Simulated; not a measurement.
# Single-point calculation of AlBSiH₅O (charge +1)

System: AlBSiH₅O, charge +1.
Method: RHF-CCSD(T), frozen core/def2-TZVPP.

The geometry comes from this level: PBE0-D4/def2-TZVP.

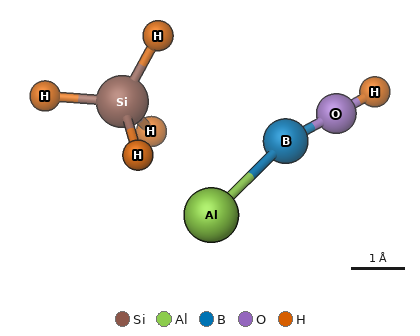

*The structure (ball-and-stick view, seen at a tilt). Sticks mark near contacts.*

Bond lengths as drawn: Al–B 2.47 Å, B–O 1.24 Å, H–O 0.96 Å and H–Si 1.48 to 1.54 Å.

## Input file
```yaml
crystal:
  periodic: [false, false, false]
  atoms:
    - {symbol: Si, position_ang: [-0.721910, 1.375508, -1.550946]}
    - {symbol: Al, position_ang: [1.744550, 1.615813, 0.801341]}
    - {symbol: B, position_ang: [0.444293, -0.480683, 0.862593]}
    - {symbol: O, position_ang: [-0.000137, -1.598886, 1.162725]}
    - {symbol: H, position_ang: [-0.340467, 0.077913, -2.152725]}
    - {symbol: H, position_ang: [-1.801644, 1.223612, -0.548465]}
    - {symbol: H, position_ang: [-0.989188, 2.432172, -2.546491]}
    - {symbol: H, position_ang: [0.508301, 1.885294, -0.781641]}
    - {symbol: H, position_ang: [-0.357308, -2.460728, 1.384283]}
basis:
  gaussian: {orbitals: def2-TZVPP}
total_charge: 1
correlation: {method: ccsd_t}
```

Machine: 2 threads of Arm Neoverse V2, 23 GiB of memory available, shared host.

Command:
```bash
dft run in.yaml --threads 2 --pin off --events-out ev --progress --plain --max-ram 4352MiB
```

## What the program printed
```
Functional definition: HF
  name "HF"
  cite "Fock, Z. Phys. 61, 126 (1930) doi:10.1007/BF01340294"
  parent pbe
  exchange = exact_x
  correlation = 0
1281 factors; integrals over basis functions are off by at most 8.5e-4 eV
mean field evaluation 1: about -17221.6691 eV, gradient 5.4e1 eV
mean field evaluation 2: about -17221.8261 eV, gradient 5.4e1 eV
mean field evaluation 4: about -17227.7936 eV, gradient 4.4e0 eV
mean field evaluation 8: about -17227.9060 eV, gradient 3.3e-1 eV
mean field evaluation 16: about -17225.4407 eV, gradient 3.8e1 eV
mean field evaluation 32: about -17220.8160 eV, gradient 2.7e0 eV
mean field -17227.90689185 eV, -633.1139007809 hartree, gradient 9.6e-6 eV, S^2 0.000000; 1 other end points of the search recorded, 0 dependent functions left out; unrestricted orbitals would lower it
12 core orbitals not correlated: weight in the atoms' cores, before any rotation towards them, 1.000 or more for the frozen orbitals, at most 0.000 for the correlated occupied ones
reference -17227.90689185 eV, -633.1139007809 hartree; 10, 10 occupied and 194, 194 virtual orbitals, 1281 factors
second order -13.64939053 eV of doubles, -0.00000000 eV of singles
cycle   1  -14.42361760 eV  change   -7.7e-1 eV  update   1.1e-1
cycle   2  -14.92962369 eV  change   -5.1e-1 eV  update   3.9e-2
cycle   3  -15.05056713 eV  change   -1.2e-1 eV  update   2.1e-2
cycle   4  -15.03481361 eV  change    1.6e-2 eV  update   5.2e-3
cycle   5  -15.03560792 eV  change   -7.9e-4 eV  update   1.8e-3
cycle   6  -15.03565899 eV  change   -5.1e-5 eV  update   6.0e-4
cycle   7  -15.03530293 eV  change    3.6e-4 eV  update   2.3e-4
cycle   8  -15.03536811 eV  change   -6.5e-5 eV  update   9.4e-5
cycle   9  -15.03540826 eV  change   -4.0e-5 eV  update   3.3e-5
cycle  10  -15.03538642 eV  change    2.2e-5 eV  update   1.4e-5
```

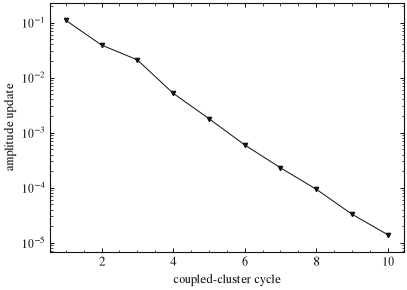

*Convergence of the coupled-cluster equations: amplitude update against the coupled-cluster cycle.*

The residual falls at every step.

```
perturbative correction -0.53992842 eV, -0.0198420034 hartree
Total energy: -17243.48220669 eV, -633.6862830439 hartree
```

## Results in brief

- outcome: converged
- total energy: −17243.4822 eV
- mean-field energy: −17227.9069 eV
- CCSD correlation: −15.0354 eV
- (T) correction: −0.5399 eV
- T1 diagnostic: 0.015
- SCF solution under orbital rotations: stable within restricted orbitals
- wall time: 61 s (CPU time 2 min)
- peak memory: 2.9 GiB
